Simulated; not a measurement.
# AlH₅S₂Si: a spread of methods and bases

Aim: run AlH₅S₂Si under a spread of inputs, and see what each costs and gives.

Computed with an electronic-structure code, Gaussian basis. Level: the settings change from run to run.

### Step 1. The molecule

The geometry comes from an earlier relaxation with PBE0-D4 in a triple-zeta def2 set; it is a stationary point, not always the lowest conformer.

SMILES `[SiH3][S][AlH][SH]`, 9 atoms, charge 0, spin multiplicity 1.

Atoms are counted from 1 here; the program's logs count them from 0.

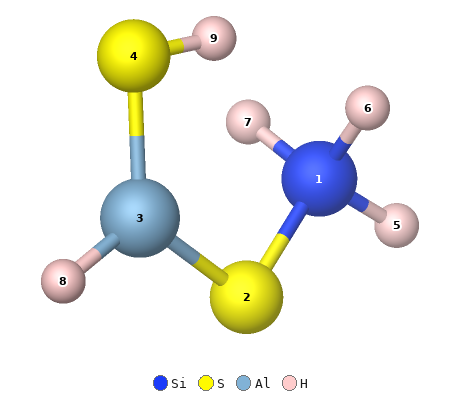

The geometry (silicon blue, sulfur yellow, aluminium light blue, hydrogen pink); atoms are numbered from 1 in the order of the file.

Coordinates:

```mol
AlH5S2Si
  3D, bonds by distance, orders not assigned

  9  8  0  0  0  0  0  0  0  0999 V2000
    0.0166    0.9274   -1.2599 Si  0  0
    1.3876   -0.6453   -0.8081 S   0  0
    0.5917   -1.4453    1.0582 Al  0  0
   -1.0764   -0.5597    2.1455 S   0  0
    0.5084    1.5729   -2.4999 H   0  0
   -0.0343    1.9339   -0.1665 H   0  0
   -1.3554    0.4020   -1.4763 H   0  0
    1.2607   -2.7380    1.6529 H   0  0
   -1.2105    0.5058    1.3369 H   0  0
  1  2  8  0
  2  3  8  0
  3  4  8  0
  1  5  8  0
  1  6  8  0
  1  7  8  0
  3  8  8  0
  4  9  8  0
M  END
```

### Step 2. HF/cc-pVDZ

Options: unrestricted orbitals, relativity set to none, high accuracy.

in.yaml reads:

```yaml
crystal:
  periodic: [false, false, false]
  atoms:
    - {symbol: Si, position_ang: [0.016568, 0.927382, -1.259855]}
    - {symbol: S, position_ang: [1.387642, -0.645274, -0.808110]}
    - {symbol: Al, position_ang: [0.591740, -1.445270, 1.058161]}
    - {symbol: S, position_ang: [-1.076372, -0.559677, 2.145539]}
    - {symbol: H, position_ang: [0.508447, 1.572919, -2.499931]}
    - {symbol: H, position_ang: [-0.034349, 1.933901, -0.166453]}
    - {symbol: H, position_ang: [-1.355401, 0.401995, -1.476258]}
    - {symbol: H, position_ang: [1.260711, -2.738047, 1.652927]}
    - {symbol: H, position_ang: [-1.210486, 0.505771, 1.336882]}
basis:
  gaussian: {orbitals: cc-pVDZ}
magnetization: {spin_polarized: true, initial_magnetization: 0}
hamiltonian: {xc: {name: HF}, pseudopotentials: {relativity: none}}
accuracy: high
```

The run is started by

```console
dft run in.yaml --threads 2 --pin off --events-out ev --progress --plain --max-ram 4352MiB
```

Log:

```text
Functional definition: HF
  name "HF"
  cite "Fock, Z. Phys. 61, 126 (1930) doi:10.1007/BF01340294"
  parent pbe
  exchange = exact_x
  correlation = 0
2298 factors; integrals over basis functions are off by at most 3.9e-9 eV
mean field evaluation 1: about -36160.5130 eV, gradient 1.3e1 eV
mean field evaluation 2: about -36160.5264 eV, gradient 1.3e1 eV
mean field evaluation 4: about -36162.1565 eV, gradient 1.5e0 eV
mean field evaluation 8: about -36162.1818 eV, gradient 6.9e-4 eV
mean field -36162.18182911 eV, -1328.9356706125 hartree, gradient 6.6e-8 eV, S^2 0.000000; 0 other end points of the search recorded, 0 dependent functions left out
reference -36162.18182911 eV, -1328.9356706125 hartree; 32, 32 occupied and 65, 65 virtual orbitals, 2298 factors
Total energy: -36162.18182911 eV, -1328.9356706125 hartree
```

It took 3.8 s on 2 threads of Arm Neoverse V1, shared host; peak memory 0.55 GiB.

⟨S²⟩ 0.000.

### Step 3. HF/cc-pVTZ-DK

in.yaml, as its differences from that of step 2:

```diff
@@ -13,5 +13,3 @@
 basis:
-  gaussian: {orbitals: cc-pVDZ}
-magnetization: {spin_polarized: true, initial_magnetization: 0}
-hamiltonian: {xc: {name: HF}, pseudopotentials: {relativity: none}}
-accuracy: high
+  gaussian: {orbitals: cc-pVTZ-DK}
+hamiltonian: {xc: {name: HF}}
```

Same command.

Log:

```text
Functional definition: HF
  name "HF"
  cite "Fock, Z. Phys. 61, 126 (1930) doi:10.1007/BF01340294"
  parent pbe
  exchange = exact_x
  correlation = 0
1757 factors; their error is unknown
mean field evaluation 1: about -36248.5049 eV, gradient 2.0e1 eV
mean field evaluation 2: about -36250.0719 eV, gradient 7.4e0 eV
mean field evaluation 4: about -36250.3037 eV, gradient 4.1e-1 eV
mean field evaluation 8: about -36250.9161 eV, gradient 5.2e-1 eV
mean field -36250.91629505 eV, -1332.1966020895 hartree, gradient 1.1e-5 eV, S^2 0.000000; 0 other end points of the search recorded, 0 dependent functions left out
reference -36250.91629505 eV, -1332.1966020895 hartree; 32, 32 occupied and 174, 174 virtual orbitals, 1757 factors
Total energy: -36250.91629505 eV, -1332.1966020895 hartree
Relativity: scalar
```

It took 2.1 s on 2 threads of Arm Neoverse V1, shared host; peak memory 0.47 GiB.

### Step 4. wB97M-V/def2-mTZVPP

Set apart from the defaults: high accuracy.

in.yaml, as its differences from that of step 3:

```diff
@@ -13,3 +13,5 @@
 basis:
-  gaussian: {orbitals: cc-pVTZ-DK}
-hamiltonian: {xc: {name: HF}}
+  gaussian: {orbitals: def2-mTZVPP}
+hamiltonian: {xc: {name: wB97M-V}}
+accuracy: high
+output: {forces: true}
```

The command is unchanged.

Log:

```text
Functional definition: wB97M-V
  name "wB97M-V"
  cite "Mardirossian & Head-Gordon, J. Chem. Phys. 144, 214110 (2016) doi:10.1063/1.4952647"
  cite "Becke, J. Chem. Phys. 107, 8554 (1997) doi:10.1063/1.475007"
  cite "Vydrov & Van Voorhis, J. Chem. Phys. 133, 244103 (2010) doi:10.1063/1.3521275"
  # Of w^i u^j: cxij and so on, Table III.
  parameter omega = 0.3/bohr
  parameter cx = 0.15
  parameter cx01 = 1.007
  parameter cx10 = 0.259
  parameter css00 = 0.443
  parameter css04 = -1.437
  parameter css10 = -4.535
  parameter css20 = -3.390
  parameter css43 = 4.278
  parameter cos00 = 1.000
  parameter cos10 = 1.358
  parameter cos20 = 2.924
  parameter cos21 = -8.812
  parameter cos60 = -1.390
  parameter cos61 = 9.142
  parameter b = 6.0
  parameter c = 0.01
  gx(w, u) = 1 - cx + cx01*u + cx10*w
  gss(w, u) = css00 + css04*u^4 + css10*w + css20*w^2 + css43*w^4*u^3
  gos(w, u) = cos00 + cos10*w + (cos20 + cos21*u)*w^2 + (cos60 + cos61*u)*w^6
  exchange = spin_sum(e_x_unif_sr(omega)*gx(b97_w, b97_u_x)) + cx*exact_x_sr(omega) + exact_x_lr(omega)
  correlation = spin_sum(e_c_pw_mod_same_spin*gss(b97_w, b97_u_same))
      + integral(e_c_pw_mod_opposite_spin*gos(b97_w_opposite, b97_u_opposite)) + vv10(b, c)
2612 factors; integrals over basis functions are off by at most 1.1e-8 eV
528 factors; integrals over basis functions are off by at most 1.9e-9 eV
mean field evaluation 1: about -36226.5711 eV, gradient 1.9e1 eV
mean field evaluation 2: about -36227.3393 eV, gradient 1.3e1 eV
mean field evaluation 4: about -36227.7607 eV, gradient 3.9e-1 eV
mean field evaluation 8: about -36227.8638 eV, gradient 1.2e-2 eV
mean field evaluation 16: about -36227.8638 eV, gradient 2.2e-5 eV
mean field -36227.86383098 eV, -1331.3494396604 hartree, gradient 5.2e-8 eV, S^2 0.000000; 0 other end points of the search recorded, 0 dependent functions left out
the calculation of the forces begins
reference -36227.86383655 eV, -1331.3494398650 hartree; 32, 32 occupied and 96, 96 virtual orbitals, 2612 factors
Total energy: -36227.86383655 eV, -1331.3494398650 hartree
Atom 0 at     0.016568     0.927382    -1.259855 Å, force    -0.236419     0.293620    -0.104326 eV/Å
Atom 1 at     1.387642    -0.645274    -0.808110 Å, force     0.132834    -0.116557     0.005183 eV/Å
Atom 2 at     0.591740    -1.445270     1.058161 Å, force     0.117000    -0.198141     0.065577 eV/Å
Atom 3 at    -1.076372    -0.559677     2.145539 Å, force    -0.040364     0.005057     0.036605 eV/Å
Atom 4 at     0.508447     1.572919    -2.499931 Å, force    -0.051246    -0.077453     0.138221 eV/Å
Atom 5 at    -0.034349     1.933901    -0.166453 Å, force     0.016106    -0.118117    -0.117570 eV/Å
Atom 6 at    -1.355401     0.401995    -1.476258 Å, force     0.156122     0.047594     0.029817 eV/Å
Atom 7 at     1.260711    -2.738047     1.652927 Å, force    -0.061796     0.118421    -0.051034 eV/Å
Atom 8 at    -1.210486     0.505771     1.336882 Å, force    -0.032237     0.045576    -0.002473 eV/Å
Dipole moment:    -0.070172     0.151395    -0.097118 e Å
```

Wall time 87 s (2 threads of Arm Neoverse V1, shared host); peak memory 1 GiB.

Largest force 0.391 eV/Å, dipole 0.93 D.

### Step 5. r2SCAN0/cc-pVTZ-DK

This run has finite nuclei, the search for lower states set to off.

in.yaml, as its differences from that of step 4:

```diff
@@ -13,5 +13,5 @@
 basis:
-  gaussian: {orbitals: def2-mTZVPP}
-hamiltonian: {xc: {name: wB97M-V}}
-accuracy: high
+  gaussian: {orbitals: cc-pVTZ-DK, nuclear_model: gaussian}
+hamiltonian: {xc: {name: r2SCAN0}}
+scf: {lower_state_search: off}
 output: {forces: true}
```

The command is unchanged.

Log:

```text
Functional definition: r2SCAN0
  name "r2SCAN0"
  cite "Bursch, Neugebauer, Ehlert & Grimme, J. Chem. Phys. 156, 134105 (2022) doi:10.1063/5.0086040"
  cite "Furness, Kaplan, Ning, Perdew & Sun, J. Phys. Chem. Lett. 11, 8208 (2020) doi:10.1021/acs.jpclett.0c02405"
  cite "Furness, Kaplan, Ning, Perdew & Sun, J. Phys. Chem. Lett. 11, 9248 (2020) doi:10.1021/acs.jpclett.0c03077"
  parent r2scan
  parameter a = 0.25
  parameter k0 = 0.174
  parameter k1 = 0.065
  parameter a1 = 4.9479
  exchange = (1 - a)*r2scan_x(k0 = k0, k1 = k1, a1 = a1) + a*exact_x
  correlation = r2scan_c
these checks for a lower state are left out or cut short: stability, starts, cluster_reference, orbital_swaps, neighbouring_geometries, increment
1444 factors; their error is unknown
mean field evaluation 1: about -36314.2554 eV, gradient 1.9e1 eV
mean field evaluation 2: about -36314.6403 eV, gradient 1.6e1 eV
mean field evaluation 4: about -36315.2467 eV, gradient 9.3e-1 eV
mean field evaluation 8: about -36315.3530 eV, gradient 2.0e-1 eV
mean field evaluation 16: about -36315.3531 eV, gradient 3.2e-5 eV
mean field -36315.35306266 eV, -1334.5646096225 hartree, gradient 9.9e-6 eV, S^2 0.000000; 0 other end points of the search recorded, 0 dependent functions left out
the calculation of the forces begins
reference -36315.35307366 eV, -1334.5646100266 hartree; 32, 32 occupied and 174, 174 virtual orbitals, 1444 factors
Total energy: -36315.35307366 eV, -1334.5646100266 hartree
Relativity: scalar
Atom 0 at     0.016568     0.927382    -1.259855 Å, force    -0.058875     0.098003    -0.055910 eV/Å
Atom 1 at     1.387642    -0.645274    -0.808110 Å, force     0.000800    -0.021445     0.027391 eV/Å
Atom 2 at     0.591740    -1.445270     1.058161 Å, force     0.042889    -0.068262     0.021466 eV/Å
Atom 3 at    -1.076372    -0.559677     2.145539 Å, force    -0.002495     0.080256    -0.065158 eV/Å
Atom 4 at     0.508447     1.572919    -2.499931 Å, force    -0.035043    -0.038571     0.079052 eV/Å
Atom 5 at    -0.034349     1.933901    -0.166453 Å, force     0.006869    -0.062752    -0.068696 eV/Å
Atom 6 at    -1.355401     0.401995    -1.476258 Å, force     0.082817     0.032690     0.014703 eV/Å
Atom 7 at     1.260711    -2.738047     1.652927 Å, force    -0.034737     0.065677    -0.027556 eV/Å
Atom 8 at    -1.210486     0.505771     1.336882 Å, force    -0.002224    -0.085597     0.074709 eV/Å
Dipole moment:    -0.063027     0.151044    -0.098911 e Å
Checks for a lower state left out: stability, starts, cluster_reference, orbital_swaps, neighbouring_geometries, increment
```

It took 8 s on 2 threads of Arm Neoverse V1, shared host; peak memory 0.59 GiB.

Largest force 0.127 eV/Å, dipole 0.92 D.

### Step 6. B97/6-31G

Set apart from the defaults: charge +1, multiplicity 2, atoms shaken by 0.08 Å.

in.yaml reads:

```yaml
crystal:
  periodic: [false, false, false]
  atoms:
    - {symbol: Si, position_ang: [-0.059157, 0.856610, -1.355466]}
    - {symbol: S, position_ang: [1.332909, -0.651471, -0.771583]}
    - {symbol: Al, position_ang: [0.800404, -1.434154, 1.008160]}
    - {symbol: S, position_ang: [-1.141706, -0.602711, 2.163402]}
    - {symbol: H, position_ang: [0.414469, 1.529910, -2.597982]}
    - {symbol: H, position_ang: [-0.091607, 2.007633, -0.212430]}
    - {symbol: H, position_ang: [-1.299091, 0.352516, -1.628697]}
    - {symbol: H, position_ang: [1.256867, -2.703800, 1.829052]}
    - {symbol: H, position_ang: [-1.088517, 0.616422, 1.245446]}
basis:
  gaussian: {orbitals: 6-31G}
total_charge: 1
magnetization: {spin_polarized: true, initial_magnetization: 1}
hamiltonian: {xc: {name: B97}}
```

The command is unchanged.

Log:

```text
Functional definition: B97
  name "B97"
  cite "Becke, J. Chem. Phys. 107, 8554 (1997) doi:10.1063/1.475007"
  parameter cx = 0.1943
  parameter cx0 = 0.8094
  parameter cx1 = 0.5073
  parameter cx2 = 0.7481
  parameter css0 = 0.1737
  parameter css1 = 2.3487
  parameter css2 = -2.4868
  parameter cos0 = 0.9454
  parameter cos1 = 0.7471
  parameter cos2 = -4.5961
  exchange = spin_sum(e_x_unif_s*poly(b97_u_x, cx0, cx1, cx2)) + cx*exact_x
  correlation = spin_sum(e_c_pw_same_spin*poly(b97_u_same, css0, css1, css2))
      + integral(e_c_pw_opposite_spin*poly(b97_u_opposite, cos0, cos1, cos2))
718 factors; integrals over basis functions are off by at most 2.9e-4 eV
mean field evaluation 1: about -36206.4232 eV, gradient 1.9e1 eV
mean field evaluation 2: about -36192.5889 eV, gradient 4.4e1 eV
mean field evaluation 4: about -36209.1905 eV, gradient 3.8e0 eV
mean field evaluation 8: about -36209.3975 eV, gradient 2.1e-1 eV
mean field evaluation 16: about -36209.3980 eV, gradient 4.1e-4 eV
mean field evaluation 32: about -36209.0072 eV, gradient 2.8e0 eV
mean field -36209.39802550 eV, -1330.6708338257 hartree, gradient 1.9e-5 eV, S^2 0.756993; 4 other end points of the search recorded, 0 dependent functions left out
reference -36209.39805432 eV, -1330.6708348846 hartree; 32, 31 occupied and 30, 31 virtual orbitals, 718 factors
Total energy: -36209.39805432 eV, -1330.6708348846 hartree
```

Wall time 12 s (2 threads of Arm Neoverse V1, shared host); peak memory 0.32 GiB.

⟨S²⟩ 0.757.

[end of part 1 of 2]
